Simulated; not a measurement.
# NaYS2 (R-3m): Zn_Na, q = 0, part 2 of 2

One charge state (0) of a substitutional impurity in NaYS2 (R-3m), run in a cell of 24 host atoms with 1 Na taken out and 1 Zn put in.

Plane-wave PAW DFT, LDA; relaxation and single points of a defect supercell.

So far: Set-up; Geometry, LDA.

### 3. Single point

Level of this step: plane-wave PAW DFT, LDA; single point of a neutral defect supercell on the structure relaxed with LDA.

Defect states can disperse in a cell of this size, so the energy is taken again at a 2×2×2 shifted mesh, on the relaxed structure. This run also reports how far each state near the gap is spread, and the spin density at the nuclei.

The sampling is now a 2×2×2 shifted mesh.

Contents of q0_M1.point/input.yaml:

```yaml
crystal:
  checkpoint: "../q0_M1.relax.run"
  host: checkpoint
basis:
  ecutwfc: 420
  xc_grid: 2
hamiltonian:
  xc: lda
kpoints:
  mp_grid: { grid: [2, 2, 2], shift: [0.5, 0.5, 0.5] }
magnetization:
  spin_polarized: true
  initial_magnetization: 1
  spin_locking: { lock_magnetization: hard }
scf:
  occupations: { method: fermi_dirac, width: 0.01 }
  max_iter: 100
output:
  forces: true
  eigenvalues: true
  charged_corrections:
    epsilon: [5.85, 5.85, 4.44]
    static_epsilon: [15.32, 15.32, 9.12]
    defect_position: [0.5, 0.666667, 0.0]
  eigenstates: { localisation: true }
  populations: true
  efg: {}
  band_densities: [{ bands: [v1, v1] }, { bands: [c1, c1] }]
  write_density: true
  write_potential: true
  volumetric_format: npy
checkpoint:
  write: "../q0_M1.point.run"
  compress: false
  write_wavefunctions: false
  write_every: 100000
```

On the command line:

```sh
> dft run input.yaml --threads 8 --pin off --max-ram 13189MiB --backend cpu --events-out ev --progress --plain --runs-dir out
```

Numbers of over 12 decimals in the logs are rounded to 6 here.

What it wrote:

```text
[...]
crystal.checkpoint: the structure is that of <dir>, a `relax` run, at its step 5: its result, under lda at a charge of 0 e; 24 atoms read, 1 with a starting moment; this run starts in the magnetic order that was found there; [...]
Y: output.efg is read without spin–orbit coupling, which moves field gradients at and beside such atoms by some per cent and up to a factor of two; PAW files take it under magnetization.noncollinear and magnetization.spin_orbit
[...]
Crystal: 24 atoms, lattice volume = 509.271 Å³
Basis set: ecut = 420 eV, 9969 PW (Γ), exchange–correlation on 108×160×96 points (8 copies of the dense FFT grid, shifted against one another)
Bands: 122, of which v1, the nominal top of the filled ones, is band 98 counted from 1 (97 counted from 0)
Symmetry: 1 space group operations
[...]
k-points: 4 of 8 (time reversal used)
[...]
Starting moments: Σ|m| = 1 μB on 1 of 24 sites
[...]
SCF iter   1: F=—  HF=-43534.678938 eV  |F-HF|=—  |Δ(HF+E_count)|=         —  Δρ=2.86e-2 (↑2.86e-2 ↓2.48e-2)  dr2=1.86e1  dr2_m=1.78e0  M=1.000 μB ∫|m|=1.001 μB  β_m=0.30  ethr=3.10e-3  ⟨swp⟩=6.0  Hψ=4038  notcnv=0  defer=2
[...]
spin=Collinear: Kerker preconditioning applied to the charge; magnetization (m = ρ↑ − ρ↓) channel mixes plain (no charge-response kernel on spin).
SCF iter   2: F=—  HF=-43532.775342 eV  |F-HF|=—  |Δ(HF+E_count)|=    1.90e0  Δρ=1.94e-2 (↑1.91e-2 ↓1.94e-2)  dr2=1.12e1  dr2_m=9.27e-1  M=1.000 μB ∫|m|=1.002 μB  β_m=0.65  ethr=3.10e-3  ⟨swp⟩=1.8  Hψ=1156  notcnv=0  defer=70
[...]
SCF iter  14: F=-43530.133311 eV  HF=-43530.133311 eV  |F-HF|=5.84e-8  |Δ(HF+E_count)|=   9.15e-8  Δρ=1.04e-6 (↑9.05e-7 ↓1.04e-6)  dr2=5.59e-8  dr2_m=1.61e-10  M=1.000 μB ∫|m|=1.033 μB  ethr=5.13e-11  ⟨swp⟩=16.6  Hψ=7129  notcnv=0
SCF 1 converged in 14 iterations: F = -43530.133311 eV  dr2 = 5.59e-8
[...]
SCF converged after 14 iterations
[...]
Magnetization: 1.0000 μB (98.0000 up, 97.0000 down)
Absolute magnetization: 1.0160 μB (∫|ρ↑−ρ↓|, with the PAW one-centre terms)
[...]
Per-site moments (μB) at R_I (Å): [(0.000935433, 1.174583), (0.015221, 1.109078), (0.00484256, 1.103488), [... 21 left out ...]
Free energy (F): -43530.133311 eV
[...]
Internal energy: -43530.133293 eV  (E = F + TS)
E sigma→0 (E₀):  -43530.133302 eV
Entropy (-TS):   -0.000018 eV (-0.001 meV/atom)
Fermi energy:    8.252576 (↑ 8.488671, ↓ 7.031567) eV
[...]
--- Forces (eV/Å), atoms counted from 1 ---
  atom   1  Na    -0.01901510    -0.00916765    -0.00417153
  atom   2  Y      0.01563831    -0.03132566     0.04175745
  [... 2 atoms left out ...]
  atom   5  Na     0.01757366     0.00932929     0.00404470
  [... 1 atom left out ...]
  atom   7  S      0.04111071     0.09371996     0.09097438
  [... 3 atoms left out ...]
  atom  11  S     -0.00926893     0.08450056     0.02192573
  atom  12  S     -0.19801194    -0.15470293    -0.04655243
  atom  13  Na    -0.00662473    -0.00201092    -0.00521913
  [... 5 atoms left out ...]
  atom  19  S      0.20021729     0.15739686     0.05025872
  atom  20  S      0.00738733    -0.08032730    -0.02389294
  atom  21  Zn     0.00164996    -0.00073089     0.00201115
  [... 2 atoms left out ...]
  atom  24  S     -0.03759074    -0.08612603    -0.09017314
  max |Σ_I F_I| component: 1.42e-6 eV/Å
--- PAW observables at the nuclei: V_zz in 10²¹ V/m², potentials from the cell's mean, atoms counted from 1 ---
  atom   1  Na V_zz =    -0.081946   η = 0.9616   by run symmetry: allowed
            electrostatic potential = -979.287469 V   contact ρ = 5836.789786 e/Å³   contact ρ_s (e/Å³): all electrons +0.008849, valence +0.008568
  [... 6 lines on atoms farther from the defect left out ...]
  atom   5  Na V_zz =    -0.079831   η = 0.9366   by run symmetry: allowed
[...]
atom   7  S  V_zz =    +3.316116   η = 0.1092   by run symmetry: allowed
[...]
atom  11  S  V_zz =    +2.878060   η = 0.2993   by run symmetry: allowed
[...]
atom  12  S  V_zz =    +3.989678   η = 0.1152   by run symmetry: allowed
[...]
atom  13  Na V_zz =    +0.083784   η = 0.7238   by run symmetry: allowed
[...]
atom  19  S  V_zz =    +3.994039   η = 0.1124   by run symmetry: allowed
[...]
atom  20  S  V_zz =    +2.970365   η = 0.2801   by run symmetry: allowed
[...]
atom  21  Zn V_zz =    -0.747146   η = 0.6283   by run symmetry: allowed
[...]
atom  24  S  V_zz =    +3.439099   η = 0.1022   by run symmetry: allowed
[...]
--- Band table (eV; the first three rows and the last of 8) ---
[...]
[... further k-points left out ...]
--- Löwdin populations: 24 sites ---
  site symbol       q [e]    m [muB]
     0     Na      8.3477     0.0011
     1      Y     10.4007     0.0377
  [... 2 atoms left out ...]
     4     Na      8.3476     0.0011
  [... 1 atom left out ...]
     6      S      6.5842     0.0121
  [... 3 atoms left out ...]
    10      S      6.5833     0.0148
    11      S      6.5822     0.0155
    12     Na      8.3506     0.0009
  [... 5 atoms left out ...]
    18      S      6.5814     0.0157
    19      S      6.5851     0.0152
    20     Zn     11.0437     0.3881
  [... 2 atoms left out ...]
    23      S      6.5862     0.0127
  spilling = 0.003884 (of n_electrons = 195.000000)
--- Band densities, each state counted as filled ---
  window                                       electrons  max residual (eV)  cut levels
  bands: [v1, v1]                    1.000000 + 1.000000             2.3e-4           0
  bands: [c1, c1]                    1.000000 + 1.000000             2.5e-4           0
```

It took 18 s on 8 threads of Arm Neoverse V2, shared host; peak memory 2.4 GiB.

In the SCF lines HF is the Harris–Foulkes energy and dr2 the Hartree energy of the density residual, in eV; the loop may stop once dr2 is under the threshold and the program's other checks hold. Hψ counts applications of the Hamiltonian.

Under LDA at a 2×2×2 shifted mesh the largest force component on this structure is 0.20 eV/Å, so it isn't at rest in these settings.

From eigenstates.tsv, first k-point; energies on the run's zero. The participation number counts the atoms that a state is spread over, of 24; bands count from 0.

| spin | band | energy (eV) | occupation | participation | largest share on | share |
| --- | --- | --- | --- | --- | --- | --- |
| down | 91 | 5.354 | 1.00 | 13.1 | S11 | 0.11 |
| down | 92 | 5.494 | 1.00 | 15.4 | S11 | 0.09 |
| down | 93 | 5.555 | 1.00 | 15.3 | S12 | 0.10 |
| down | 94 | 5.652 | 1.00 | 14.5 | S23 | 0.10 |
| down | 95 | 5.865 | 1.00 | 14.4 | S4 | 0.10 |
| down | 96 | 5.961 | 1.00 | 14.8 | S11 | 0.09 |
| down | 97 | 8.246 | 0.00 | 8.0 | Zn21 | 0.29 |
| down | 98 | 8.789 | 0.00 | 16.2 | Y22 | 0.09 |
| down | 99 | 9.023 | 0.00 | 16.1 | Y18 | 0.09 |
| down | 100 | 9.226 | 0.00 | 15.7 | Y14 | 0.12 |
| down | 101 | 9.278 | 0.00 | 14.1 | Y2 | 0.13 |
| up | 92 | 5.473 | 1.00 | 15.5 | S15 | 0.09 |
| up | 93 | 5.531 | 1.00 | 15.5 | S12 | 0.09 |
| up | 94 | 5.631 | 1.00 | 14.5 | S23 | 0.10 |
| up | 95 | 5.845 | 1.00 | 14.2 | S4 | 0.10 |
| up | 96 | 5.943 | 1.00 | 14.8 | S11 | 0.09 |
| up | 97 | 8.095 | 1.00 | 7.6 | Zn21 | 0.30 |
| up | 98 | 8.752 | 0.00 | 16.2 | Y22 | 0.09 |
| up | 99 | 8.980 | 0.00 | 16.0 | Y18 | 0.09 |
| up | 100 | 9.182 | 0.00 | 16.2 | Y14 | 0.11 |
| up | 101 | 9.246 | 0.00 | 13.5 | Y2 | 0.14 |
| up | 102 | 9.435 | 0.00 | 10.9 | Y10 | 0.18 |

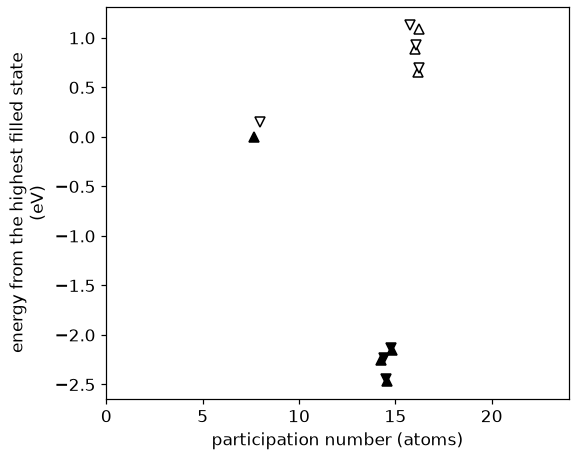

States next to the filling edge at the first k-point: energy against spread. Filled marks are occupied, open marks empty; triangles up and down are the spins.

Valence electrons by atom (Löwdin), nearest atoms first, with the excess over far atoms of the same element, which can also hold differences between inequivalent host sites (the log counts sites from 0):

| atom | distance from the centre (Å) | electrons | excess |
| --- | --- | --- | --- |
| Zn21 | 0.02 | 11.044 | - |
| S19 | 2.69 | 6.581 | 0.008 |
| S12 | 2.70 | 6.582 | 0.009 |
| S7 | 2.74 | 6.584 | 0.011 |
| S24 | 2.75 | 6.586 | 0.013 |
| S11 | 2.76 | 6.583 | 0.010 |
| S20 | 2.77 | 6.585 | 0.012 |
| Na1 | 3.84 | 8.348 | - |

The largest moments in the atoms' spheres: Zn21 0.21, Y22 0.04, Y6 0.04, Y18 0.03, Y10 0.03, S19 0.02 μB.

Contact couplings A = (2/3) μ0 ge μB gN μN ρs / (2S h), for each element's most abundant magnetic isotope:

| atom | isotope | distance from the centre (Å) | contact spin density (e/Å³) | A (MHz) |
| --- | --- | --- | --- | --- |
| Zn21 | 67Zn | 0.02 | 25.9 | 1077.3 |
| S19 | 33S | 2.69 | 0.443 | 22.5 |
| S12 | 33S | 2.70 | 0.438 | 22.3 |
| S24 | 33S | 2.75 | 0.424 | 21.6 |
| S7 | 33S | 2.74 | 0.415 | 21.1 |
| S20 | 33S | 2.77 | 0.348 | 17.7 |
| S11 | 33S | 2.76 | 0.341 | 17.3 |
| Na9 | 23Na | 3.89 | 0.0182 | 3.2 |
| Y18 | 89Y | 3.90 | -0.0879 | 2.9 |
| Y10 | 89Y | 3.91 | -0.0868 | 2.8 |

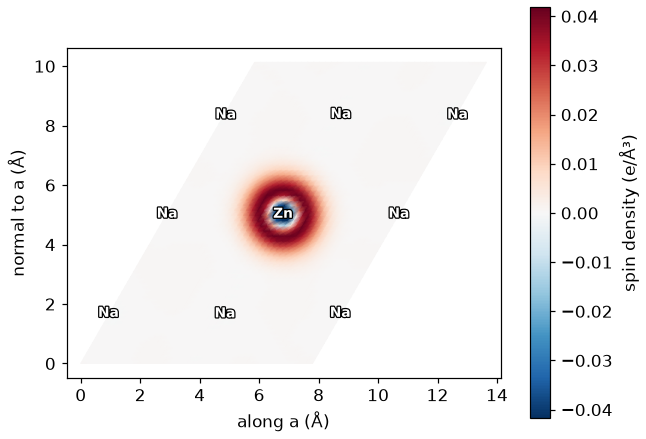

Spin density in the ab plane at fractional z = 0.000, through the centre, with atoms of Na and Zn within 0.45 Å of it.

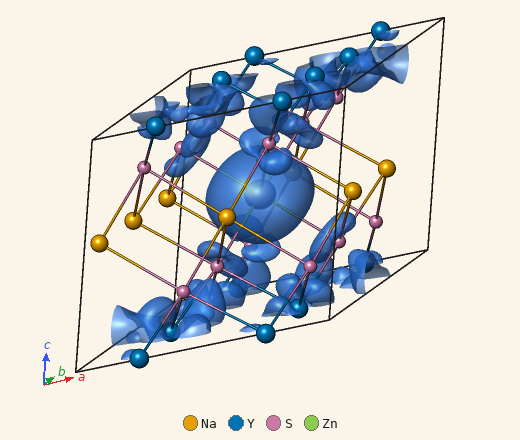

Surfaces of spin density = ±0.006 e/Å³, which hold about 50 % of the integral of its size. The two colours are the two signs.

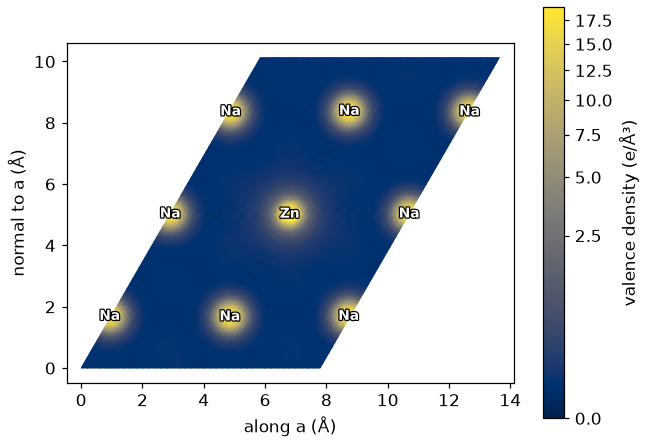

Valence density in the ab plane at fractional z = 0.000, through the centre, with atoms of Na and Zn within 0.45 Å of it. It is the smooth field of the valence electrons, not physical close to the nuclei. The colour scale is stretched toward low values.

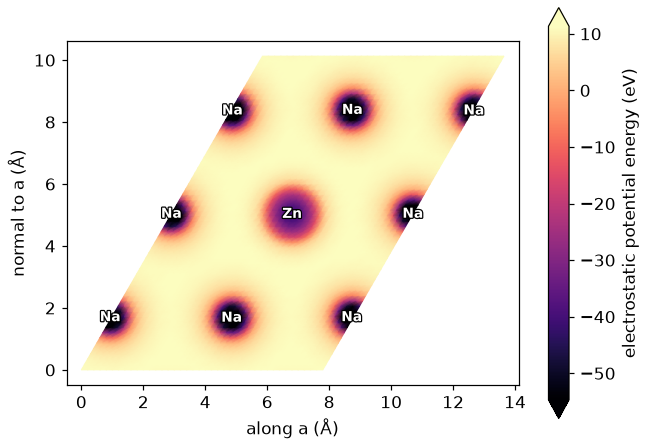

Electrostatic potential energy in the ab plane at fractional z = 0.000, through the centre, with atoms of Na and Zn within 0.45 Å of it. With pseudopotentials it is smooth inside the atoms' cores, unlike the true potential.

### 4. A series in potentials

Contents of q0_M1.s0/input.yaml:

```yaml
crystal:
  checkpoint: "../q0_M1.relax.run"
  host: checkpoint
basis:
  ecutwfc: 420
  xc_grid: 2
hamiltonian:
  xc: lda
  pseudopotentials: { kind: paw, source: dft }
kpoints:
  mp_grid: { grid: [2, 2, 2], shift: [0.5, 0.5, 0.5] }
magnetization:
  spin_polarized: true
  initial_magnetization: 1
  spin_locking: { lock_magnetization: hard }
scf:
  occupations: { method: fermi_dirac, width: 0.01 }
  max_iter: 100
output:
  forces: true
  eigenvalues: true
  charged_corrections:
    epsilon: [5.85, 5.85, 4.44]
    static_epsilon: [15.32, 15.32, 9.12]
    defect_position: [0.5, 0.666667, 0.0]
checkpoint:
  write: "../q0_M1.s0.run"
  compress: false
  write_wavefunctions: false
  write_every: 100000
```

Single points on the same structure, on Arm Neoverse V2, shared host:

| setting | threads | largest force (eV/Å) | SCF cycles | time | peak memory (GiB) |
| --- | --- | --- | --- | --- | --- |
| hard PAW | 8 | 0.201 | 20 | 22 s | 2.5 |
| hard PAW | 8 | 0.200 | 21 | 36 s | 4.0 |
| hard PAW | 8 | 0.200 | 21 | 59 s | 6.0 |
| norm-conserving | 8 | 0.204 | 13 | 19 s | 3.5 |
| norm-conserving | 8 | 0.200 | 13 | 36 s | 6.0 |
| norm-conserving | 8 | 0.200 | 13 | 61 s | 9.0 |

From the caveats of place-levels on the LDA run of this state at a 2×2×2 shifted mesh, each cut to its opening words:

- charge 0 (1 μB): its alignment with the host at atomic sites is doubtful: the mean over the far sites moves by +0.0538 eV from their farther parts to their nearer, more than [...]
- charge 0 (1 μB): its sublattices stand up to 0.0197 Å off the host's, which by the two runs' forces adds about -0.01 eV to its energy against the host's, and moves the band [...]
- charge 0 (1 μB): its displacements don't fall off away from the defect: farther atoms stand 0.031 Å off the host's places
- charge 0 (1 μB): it set out from the moments of a save, which an earlier run chose
- charge 0 (1 μB): its moments are held at its close (magnetization.spin_locking), by a field of 0.158 eV a Bohr magneton, and its energy and levels are of the state that this [...]

### 5. What came out

| Item | Value |
| --- | --- |
| charge | 0 |
| total moment | 1.00 μB, locked in the input |
| energy gained in the first finished relaxation of this state as set up | 0.27 eV, from the randomly displaced start |
| largest displacement from the ideal sites | 0.17 Å |
| neighbours of Zn21 | S 2.70, S 2.70, S 2.73, S 2.75, S 2.75, S 2.78 Å |
| move of Zn21 off its site | 0.01 Å |
| states at the filling edge | highest filled above lowest empty |

**Reading.** At charge 0 the cell relaxes by 0.27 eV from its start (a figure that depends in part on that start) in its first finished relaxation; after the last one (LDA) atoms stand up to 0.17 Å from the ideal sites. place-levels (LDA) holds charge 0 at 1 μB, and puts (+1/0) at 1.99 eV above the valence top, with a gap of 1.99 eV. The energy fell by 0.272 eV from the randomly displaced start; against the sites as typed, S19 ends farthest off, by 0.17 Å, once the mean shift is taken out. Under LDA at a 2×2×2 shifted mesh, the highest filled level lies above the lowest empty one, over k-points or spin channels, under a smearing of 0.01 eV. Keep in mind: the images are only 6.8 Å apart; LDA makes the gap too small and tends to spread out bound carriers; force components of up to 0.20 eV/Å remain in a run at the final settings.

[Logs are printed without paths, hosts, clocks, repeated set-up lines and the standing remarks that a program may print on its own settings, such as how far it seeks lower states.]

[Hosts, paths, dates, database ids (printed as entryN), source tags and the programs' standing remarks are cut or masked in the printed files.]

[A defect's name tells the site on which it was built; relaxed atoms can leave that site.]

[For some hosts the program warned that the k-mesh of the response run may be too coarse for force constants and the static dielectric constant; such warnings are not shown here.]
